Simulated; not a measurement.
Single-point calculation, with input and output: SnHClF (charge +1)

- system: SnHClF, charge +1, SMILES [F][SnH+][Cl]
- method: RKS wB97M-V/def2-TZVPP

The geometry is a minimum found at another level. The geometry comes from this level: PBE0-D4/def2-TZVP.

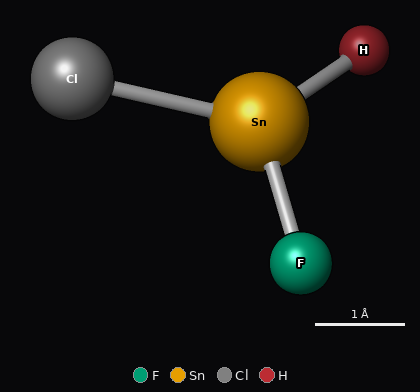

*The input geometry (ball-and-stick view, seen at a tilt). Sticks mark near contacts.*

Bond lengths as drawn: Cl–Sn 2.21 Å, F–Sn 1.86 Å and H–Sn 1.68 Å.

**Input**
```yaml
crystal:
  periodic: [false, false, false]
  atoms:
    - {symbol: F, position_ang: [-1.747662, -0.017507, 0.384477]}
    - {symbol: Sn, position_ang: [0.042772, 0.130411, -0.086647]}
    - {symbol: Cl, position_ang: [1.206826, -1.588447, 0.685548]}
    - {symbol: H, position_ang: [0.498073, 1.475543, -0.983379]}
basis:
  gaussian: {orbitals: def2-TZVPP}
total_charge: 1
hamiltonian: {xc: {name: wB97M-V}}
```

Launch command:
```bash
dft run in.yaml --threads 2 --pin off --events-out ev --progress --plain --max-ram 4352MiB
```

**Output**
```
Functional definition: wB97M-V
  name "wB97M-V"
  cite "Mardirossian & Head-Gordon, J. Chem. Phys. 144, 214110 (2016) doi:10.1063/1.4952647"
  cite "Becke, J. Chem. Phys. 107, 8554 (1997) doi:10.1063/1.475007"
  cite "Vydrov & Van Voorhis, J. Chem. Phys. 133, 244103 (2010) doi:10.1063/1.3521275"
  # Of w^i u^j: cxij and so on, Table III.
  parameter omega = 0.3/bohr
  parameter cx = 0.15
  parameter cx01 = 1.007
  parameter cx10 = 0.259
  parameter css00 = 0.443
  parameter css04 = -1.437
  parameter css10 = -4.535
  parameter css20 = -3.390
  parameter css43 = 4.278
  parameter cos00 = 1.000
  parameter cos10 = 1.358
  parameter cos20 = 2.924
  parameter cos21 = -8.812
  parameter cos60 = -1.390
  parameter cos61 = 9.142
  parameter b = 6.0
  parameter c = 0.01
  gx(w, u) = 1 - cx + cx01*u + cx10*w
  gss(w, u) = css00 + css04*u^4 + css10*w + css20*w^2 + css43*w^4*u^3
  gos(w, u) = cos00 + cos10*w + (cos20 + cos21*u)*w^2 + (cos60 + cos61*u)*w^6
  exchange = spin_sum(e_x_unif_sr(omega)*gx(b97_w, b97_u_x)) + cx*exact_x_sr(omega) + exact_x_lr(omega)
  correlation = spin_sum(e_c_pw_mod_same_spin*gss(b97_w, b97_u_same))
      + integral(e_c_pw_mod_opposite_spin*gos(b97_w_opposite, b97_u_opposite)) + vv10(b, c)
957 factors; their error is unknown
171 factors; integrals over basis functions are off by at most 3.2e-5 eV
mean field evaluation 1: about -21069.6798 eV, gradient 7.6e1 eV
mean field evaluation 2: about -21048.6722 eV, gradient 1.4e2 eV
mean field evaluation 4: about -21078.9130 eV, gradient 6.1e0 eV
mean field evaluation 8: about -21079.0439 eV, gradient 2.3e-1 eV
mean field evaluation 16: about -21079.0440 eV, gradient 2.8e-5 eV
mean field -21079.04398194 eV, -774.6405784470 hartree, gradient 2.8e-5 eV, S^2 0.000000; 0 other end points of the search recorded, 0 dependent functions left out
reference -21079.04402179 eV, -774.6405799116 hartree; 24, 24 occupied and 113, 113 virtual orbitals, 957 factors
Total energy: -21079.04402179 eV, -774.6405799116 hartree
```

**Summary**

| quantity | value |
| --- | --- |
| outcome | converged |
| total energy | −21079.0440 eV |
| SCF solution under orbital rotations | stable |
| hardware | 2 threads of AMD EPYC, 15 GiB of memory available, shared host |
| wall time | 4.6 s (CPU time 8.8 s) |
| peak memory | 0.34 GiB |
